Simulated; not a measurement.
# MnF₂: how its magnetic order melts

MnF₂ (space group P4₂/mnm, No. 136); a = 4.874 Å and c = 3.311 Å. Exchange couplings were computed with LDA+U (a plane-wave cutoff of 420 eV and 6 × 6 × 8 k-points), with U = 2.4 eV on Mn d, in the antiferromagnetic state. A classical Heisenberg model with these couplings (pairs out to 6.9 Å, 576 spins in a periodic cell) was then sampled by Monte Carlo. The order parameter is 1 when all spins follow the pattern of the state that the couplings come from.

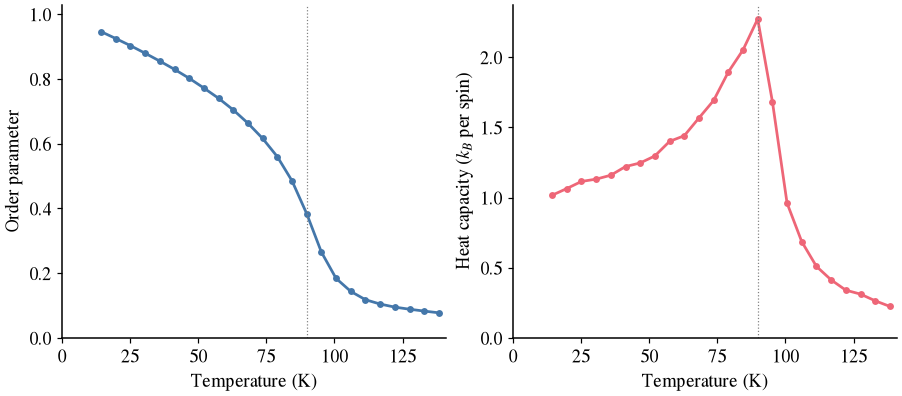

**Read the transition temperature off the plots.** The heat capacity is highest at 90 K, and the order parameter falls through one half at 83 K.

**Mean-field theory with the same couplings gives 120 K. How far is that from the simulation, and why?** It lies 34 % above the peak. Mean-field theory leaves out fluctuations; the small cell also moves the peak down by a few per cent.

The heat capacity tends to about 1 k_B per spin at low temperature, as it must for classical spins; real, quantum spins freeze out and it goes to zero. The measured Néel temperature is about 67 K (arXiv:2412.03545); the peak computed here lies 34 % above it.

The run (SCF, exchange couplings and bands, from a saved state, LDA+U, spin-polarised, MnF2, 6 atoms, k-mesh 6×6×8, cutoff 420 eV) took 7.7 min on 4 threads of Arm Neoverse V2, shared host. The earlier runs whose files it reads are not counted.
